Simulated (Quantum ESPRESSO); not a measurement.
# EuF2: orders under volume

Wanted: the trend of the moments of EuF2 with volume.

Main program and level: Quantum ESPRESSO 7.5; PBE; plane waves with SSSP 1.3 efficiency PBE potentials, no spin-orbit coupling.

The database entry behind the starting cell differs from later determinations by our own check (about 0.8 % short), so it need not match the best structure at ambient conditions.

## (1) The structure

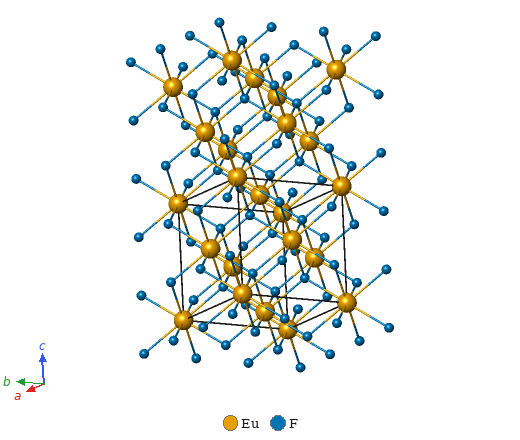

Start, viewed from a free direction; europium orange, fluorine blue. 1×1×2 cells are drawn. This picture shows the conventional cell, with its axes. Some periodic images of atoms are drawn too.

The cell comes from the Crystallography Open Database.

## (2) Volume 0.94, ferro +

All lengths scale alike; the factor is that of the volume. Atoms keep their fractional places. Seeded atoms are those given a starting moment.

The input, pw.in:

```
&CONTROL
  calculation = 'scf'
  prefix = 'pwscf'
  outdir = './tmp'
  pseudo_dir = './pseudo'
  disk_io = 'nowf'
  tprnfor = .true.
  tstress = .true.
/
&SYSTEM
  ibrav = 0
  nat = 3
  ntyp = 2
  ecutwfc = 50
  ecutrho = 400
  nbnd = 27
  occupations = 'smearing'
  smearing = 'fd'
  degauss = 0.00073499
  nspin = 2
  starting_magnetization(1) = 0.4118
  starting_magnetization(2) = 0
/
&ELECTRONS
  conv_thr = 6d-09
  electron_maxstep = 150
  mixing_beta = 0.3
/
ATOMIC_SPECIES
Eu    151.9640 Eu.paw.z_17.atompaw.wentzcovitch.v1.2.upf
F      18.9984 f_pbe_v1.4.uspp.F.UPF
CELL_PARAMETERS angstrom
   0.0000000000    2.8388405431    2.8388405431
   2.8388405431    0.0000000000    2.8388405431
   2.8388405431    2.8388405431    0.0000000000
ATOMIC_POSITIONS crystal
Eu      0.0000000000    0.0000000000    0.0000000000
F       0.2500000000    0.2500000000    0.2500000000
F       0.7500000000    0.7500000000    0.7500000000
K_POINTS automatic
6 6 6 0 0 0
```

Command:

```console
> OMP_NUM_THREADS=1 mpirun -n 2 pw.x -nk 2 -in pw.in > pw.out
```

The log of the run:

```text
Program PWSCF v.7.5 starts

     file Eu.paw.z_17.atompaw.wentzcovitch.v1.2.upf: wavefunction(s)  6S 0P 5D 0D 4F 0F renormalized
     Message from routine setup:
     using ibrav=0 with symmetry is DISCOURAGED, use correct ibrav instead

     K-points division:     npool     =       2
     Subspace diagonalization in iterative solution of the eigenvalue problem:

     bravais-lattice index     =            0
     lattice parameter (alat)  =       7.5867  a.u.
     unit-cell volume          =     308.7803 (a.u.)^3
     number of atoms/cell      =            3
     number of atomic types    =            2
     number of electrons       =        31.00
     number of Kohn-Sham states=           27
     kinetic-energy cutoff     =      50.0000  Ry
     charge density cutoff     =     400.0000  Ry
     scf convergence threshold =      6.0E-09
     mixing beta               =       0.3000
     number of iterations used =            8  plain     mixing
     Exchange-correlation=  SLA  PW   PBX  PBC
                           (   1   4   3   4   0   0   0)

     celldm(1)=   7.586734  celldm(2)=   0.000000  celldm(3)=   0.000000
     celldm(4)=   0.000000  celldm(5)=   0.000000  celldm(6)=   0.000000

     crystal axes: (cart. coord. in units of alat)
               a(1) = (   0.000000   0.707107   0.707107 )
               a(2) = (   0.707107   0.000000   0.707107 )
               a(3) = (   0.707107   0.707107   0.000000 )

     reciprocal axes: (cart. coord. in units 2 pi/alat)
               b(1) = ( -0.707107  0.707107  0.707107 )
               b(2) = (  0.707107 -0.707107  0.707107 )
               b(3) = (  0.707107  0.707107 -0.707107 )

     PseudoPot. # 1 for Eu read from file:
     Eu.paw.z_17.atompaw.wentzcovitch.v1.2.upf
     Pseudo is Projector augmented-wave + core cor, Zval = 17.0

     PseudoPot. # 2 for F  read from file:
     f_pbe_v1.4.uspp.F.UPF
     Pseudo is Ultrasoft, Zval =  7.0

     atomic species   valence    mass     pseudopotential
     Eu               17.00   151.96400     Eu( 1.00)
     F                 7.00    18.99840     F ( 1.00)

     Starting magnetic structure
     atomic species   magnetization
     Eu              0.412
     F               0.000

     48 Sym. Ops., with inversion, found

   Cartesian axes

     site n.     atom                  positions (alat units)
         1        Eu     tau(   1) = (   0.0000000   0.0000000   0.0000000  )
         2        F      tau(   2) = (   0.3535534   0.3535534   0.3535534  )
         3        F      tau(   3) = (   1.0606602   1.0606602   1.0606602  )

     number of k points=    16  Fermi-Dirac smearing, width (Ry)=  0.0007
                       cart. coord. in units 2pi/alat
        k(    1) = (   0.0000000   0.0000000   0.0000000), wk =   0.0046296
        k(    2) = (   0.1178511   0.1178511  -0.1178511), wk =   0.0370370
        k(    3) = (   0.2357023   0.2357023  -0.2357023), wk =   0.0370370
        k(    4) = (  -0.3535534  -0.3535534   0.3535534), wk =   0.0185185
        k(    5) = (   0.2357023   0.0000000  -0.0000000), wk =   0.0277778
        [... 11 further k-points ...]

     Dense  grid:    41655 G-vectors     FFT dimensions: (  50,  50,  50)

     Smooth grid:    14649 G-vectors     FFT dimensions: (  36,  36,  36)

     Generating pointlists ...
     new r_m :   0.2526 (alat units)  1.9164 (a.u.) for type    1
     new r_m :   0.2526 (alat units)  1.9164 (a.u.) for type    2

     Initial potential from superposition of free atoms

     starting charge      30.9953, renormalised to      31.0000
     Starting wfcs are   40 randomized atomic wfcs
     Checking if some PAW data can be deallocated...

     Self-consistent Calculation

     iteration #  1     ecut=    50.00 Ry     beta= 0.30
     Davidson diagonalization with overlap
     ethr =  1.00E-02,  avg # of iterations =  8.1

     total energy              =    -740.09874352 Ry
     estimated scf accuracy    <       0.74085794 Ry

     total magnetization       =     7.00 Bohr mag/cell
     absolute magnetization    =     7.15 Bohr mag/cell

     iteration #  2     ecut=    50.00 Ry     beta= 0.30
     Davidson diagonalization with overlap
     ethr =  2.39E-03,  avg # of iterations =  1.8

     total energy              =    -740.22124949 Ry
     estimated scf accuracy    <       0.13500563 Ry

     total magnetization       =     7.00 Bohr mag/cell
     absolute magnetization    =     7.14 Bohr mag/cell

     [... further iterations left out ...]

     iteration # 14     ecut=    50.00 Ry     beta= 0.30
     Davidson diagonalization with overlap
     ethr =  1.96E-10,  avg # of iterations =  3.2

     total energy              =    -740.26888282 Ry
     estimated scf accuracy    <       0.00000075 Ry

     total magnetization       =     6.99 Bohr mag/cell
     absolute magnetization    =     7.02 Bohr mag/cell

     iteration # 15     ecut=    50.00 Ry     beta= 0.30
     Davidson diagonalization with overlap
     ethr =  1.96E-10,  avg # of iterations =  2.8

     Magnetic moment per site  (integrated on atomic sphere of radius R)
     atom   1 (R=0.253)  charge= 13.5331  magn=  6.6523
     atom   2 (R=0.253)  charge=  7.2303  magn=  0.0062
     atom   3 (R=0.253)  charge=  7.2303  magn=  0.0062

     End of self-consistent calculation

     [... lines left out ...]
     the Fermi energy is    13.0143 ev

!    total energy              =    -740.26888299 Ry
     estimated scf accuracy    <          3.3E-09 Ry
     smearing contrib. (-TS)   =      -0.00003112 Ry
     internal energy E=F+TS    =    -740.26885187 Ry

     The total energy is F=E-TS. E is the sum of the following terms:
     one-electron contribution =    -114.37098412 Ry
     hartree contribution      =      82.15992680 Ry
     xc contribution           =     -40.39117648 Ry
     ewald contribution        =    -210.90517772 Ry
     one-center paw contrib.   =    -456.76144034 Ry

     total magnetization       =     6.99 Bohr mag/cell
     absolute magnetization    =     7.01 Bohr mag/cell

     convergence has been achieved in  15 iterations

     Forces acting on atoms (cartesian axes, Ry/au):

     atom    1 type  1   force =     0.00000000   -0.00000000   -0.00000000
     atom    2 type  2   force =    -0.00000000    0.00000000   -0.00000000
     atom    3 type  2   force =     0.00000000   -0.00000000    0.00000000

     Total force =     0.000000     Total SCF correction =     0.000000

     Computing stress (Cartesian axis) and pressure

          total   stress  (Ry/bohr**3)                   (kbar)     P=       91.49
   0.00062196  -0.00000000  -0.00000000           91.49       -0.00       -0.00
  -0.00000000   0.00062196   0.00000000           -0.00       91.49        0.00
  -0.00000000   0.00000000   0.00062196           -0.00        0.00       91.49

=------------------------------------------------------------------------------=
   JOB DONE.
=------------------------------------------------------------------------------=
```

Run time: 65 s. Hardware: 2 MPI ranks of Arm Neoverse V1, shared host; peak memory 0.56 GiB; 2.2 min of CPU time.

Spin moment in the atom's sphere by atom:

```csv
atom,spin moment in the atom's sphere (μB)
Eu1,6.65
F2,0.01
F3,0.01
```

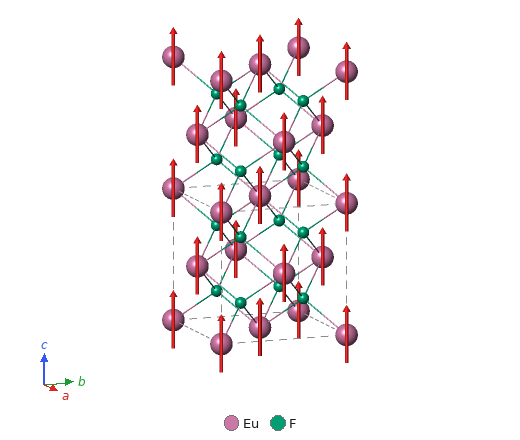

Spin moment in the atom's sphere as arrows, the longest 6.65 μB. Up and down stand for the sign. Arrows give size and sign along the axis of quantisation, drawn up and down the page. 1×1×2 conventional cells are drawn. Some periodic images of atoms are drawn too.

Numbers from this step:

```yaml
smearing_term_ts: 4.23e-4 eV
pressure: 9.149 GPa
magnetization: 6.992 μB
absolute_magnetization: 7.015 μB
final_state: ferromagnetic
```

## (3) Volume 0.94, no spin polarisation

pw.in, as its differences from that of step 2:

```diff
@@ -15,3 +15,3 @@
   ecutrho = 400
-  nbnd = 27
+  nbnd = 23
   occupations = 'smearing'
@@ -19,5 +19,2 @@
   degauss = 0.00073499
-  nspin = 2
-  starting_magnetization(1) = 0.4118
-  starting_magnetization(2) = 0
 /
```

The log of the run:

```text
     [... lines left out ...]
Program PWSCF v.7.5 starts
     [... lines left out ...]
     number of atoms/cell      =            3
     [... lines left out ...]
     number of electrons       =        31.00
     number of Kohn-Sham states=           23
     kinetic-energy cutoff     =      50.0000  Ry
     charge density cutoff     =     400.0000  Ry
     scf convergence threshold =      6.0E-09
     [... lines left out ...]
     48 Sym. Ops., with inversion, found
     [... lines left out ...]
     number of k points=    16  Fermi-Dirac smearing, width (Ry)=  0.0007
     [... lines left out ...]
     iteration # 23     ecut=    50.00 Ry     beta= 0.30
     [... lines left out ...]
     the Fermi energy is    13.1015 ev
!    total energy              =    -739.73265455 Ry
     estimated scf accuracy    <          1.6E-09 Ry
     smearing contrib. (-TS)   =      -0.00084475 Ry
     [... lines left out ...]
     convergence has been achieved in  23 iterations
     [... lines left out ...]
     Total force =     0.000000     Total SCF correction =     0.000000
     [... lines left out ...]
          total   stress  (Ry/bohr**3)                   (kbar)     P=       27.03
     [... lines left out ...]
```

It took 47 s on 2 MPI ranks; peak memory 0.53 GiB; 94 s of CPU time.

Numbers from this step:

- smearing term TS: 0.01149 eV
- pressure: 2.703 GPa
- final state: non-magnetic (no spin polarisation)

## (4) Volume 1.1, ferro +

pw.in, as its differences from that of step 3:

```diff
@@ -15,3 +15,3 @@
   ecutrho = 400
-  nbnd = 23
+  nbnd = 27
   occupations = 'smearing'
@@ -19,2 +19,5 @@
   degauss = 0.00073499
+  nspin = 2
+  starting_magnetization(1) = 0.4118
+  starting_magnetization(2) = 0
 /
@@ -29,5 +32,5 @@
 CELL_PARAMETERS angstrom
-   0.0000000000    2.8388405431    2.8388405431
-   2.8388405431    0.0000000000    2.8388405431
-   2.8388405431    2.8388405431    0.0000000000
+   0.0000000000    2.9915477746    2.9915477746
+   2.9915477746    0.0000000000    2.9915477746
+   2.9915477746    2.9915477746    0.0000000000
 ATOMIC_POSITIONS crystal
```

The log of the run:

```text
     [... lines left out ...]
Program PWSCF v.7.5 starts
     [... lines left out ...]
     number of atoms/cell      =            3
     [... lines left out ...]
     number of electrons       =        31.00
     number of Kohn-Sham states=           27
     kinetic-energy cutoff     =      50.0000  Ry
     charge density cutoff     =     400.0000  Ry
     scf convergence threshold =      6.0E-09
     [... lines left out ...]
     48 Sym. Ops., with inversion, found
     [... lines left out ...]
     number of k points=    16  Fermi-Dirac smearing, width (Ry)=  0.0007
     [... lines left out ...]
     iteration # 17     ecut=    50.00 Ry     beta= 0.30
     [... lines left out ...]
     Magnetic moment per site  (integrated on atomic sphere of radius R)
     atom   1 (R=0.253)  charge= 13.8578  magn=  6.7388
     atom   2 (R=0.253)  charge=  7.3095  magn=  0.0000
     atom   3 (R=0.253)  charge=  7.3095  magn=  0.0000
     [... lines left out ...]
     the Fermi energy is    10.6855 ev
!    total energy              =    -740.27700478 Ry
     estimated scf accuracy    <          7.8E-10 Ry
     smearing contrib. (-TS)   =      -0.00003332 Ry
     [... lines left out ...]
     total magnetization       =     6.99 Bohr mag/cell
     absolute magnetization    =     7.03 Bohr mag/cell
     convergence has been achieved in  17 iterations
     [... lines left out ...]
     Total force =     0.000000     Total SCF correction =     0.000000
     [... lines left out ...]
          total   stress  (Ry/bohr**3)                   (kbar)     P=      -30.21
     [... lines left out ...]
```

The job ended after 74 s (2 MPI ranks; peak memory 0.64 GiB; 2.5 min of CPU time).

Read from the output:

| Property | Result |
| --- | --- |
| smearing term TS | 4.53e-4 eV |
| pressure | -3.021 GPa |
| magnetization | 6.991 μB |
| absolute magnetization | 7.029 μB |
| final state | ferromagnetic |
| largest moment | 6.739 μB |

## (5) The series

The runs not shown differ from these in the moved quantity alone.

States, by row:

```csv
volume,ferro +,no spin polarisation
0.94,ferromagnetic,non-magnetic
0.97,ferromagnetic,non-magnetic
1,ferromagnetic,non-magnetic
1.03,ferromagnetic,non-magnetic
1.06,ferromagnetic,non-magnetic
1.1,ferromagnetic,non-magnetic
```

Largest site moment, ferro + against volume:

```csv
volume (factor),"largest site moment, ferro + (μB)"
0.9400,6.65
0.9700,6.67
1.0000,6.69
1.0300,6.71
1.0600,6.72
1.1000,6.74
```

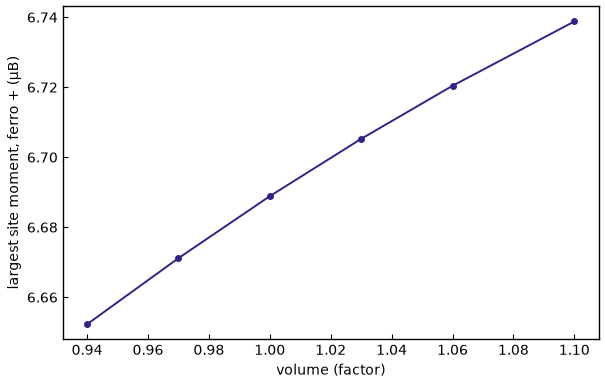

Largest site moment, ferro + against volume.

Table of energy less that of the parallel start, no spin polarisation by volume:

```csv
volume (factor),"energy less that of the parallel start, no spin polarisation (meV a seeded atom)"
0.9400,7296
0.9700,7351
1.0000,7400
1.0300,7442
1.0600,7479
1.1000,7521
```

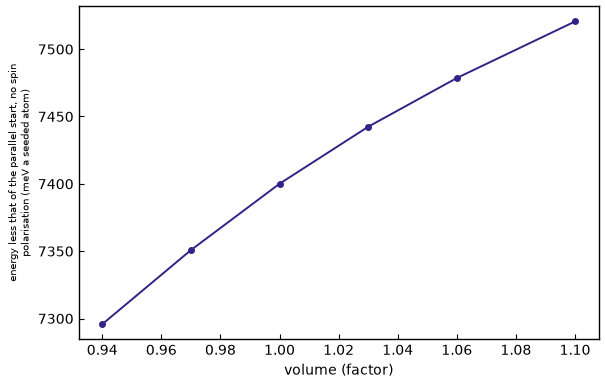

Energy less that of the parallel start, no spin polarisation, plotted against volume.

Table of energy over the lowest by volume; values in meV an atom:

```csv
volume (factor),ferro +,no spin polarisation
0.9400,44.5,2476
0.9700,21.4,2472
1.0000,7.19,2474
1.0300,0.433,2481
1.0600,0,2493
1.1000,7.65,2514
```

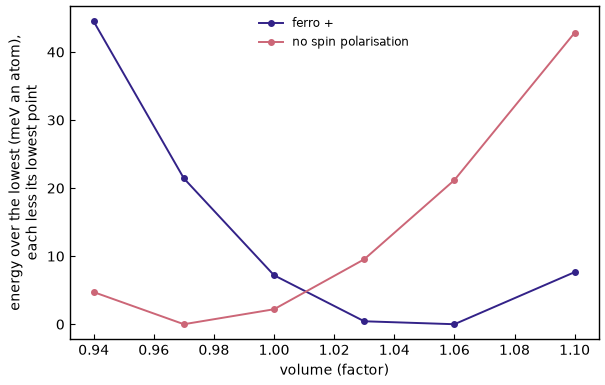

Energy over the lowest against volume. Each curve is drawn from its own lowest point.

## (6) Outcome

* moment, parallel start: 6.65 to 6.74 μB
* states met from these starts: ferromagnetic

The moment of the parallel start goes from 6.65 μB at 0.94 to 6.74 μB at 1.1. The net moment of the cell goes from 6.99 to 6.99 μB. The radius of the spheres follows the nearest distance, so part of the change of the site moments is the spheres'. Only a parallel start was run beside the spinless one, so opposed or spiral orders, which may lie lower, are not probed. The 4f shell is half filled, so the spin-only picture is fair. Without a U the 4f states are treated as itinerant, which they seldom are.

[Logs and program files are shortened in this print: banners, set-up blocks, solver, clock and traceback lines can be left out without a mark of their own.]

[Logs are printed without paths, hosts, clocks, repeated set-up lines and the standing remarks that a program may print on its own settings, such as how far it seeks lower states.]

[Hosts, paths, dates, database ids (printed as entryN), source tags and the programs' standing remarks are cut or masked in the printed files.]

[Where a cell is said to come from a database of computed structures, the database is the Materials Project.]
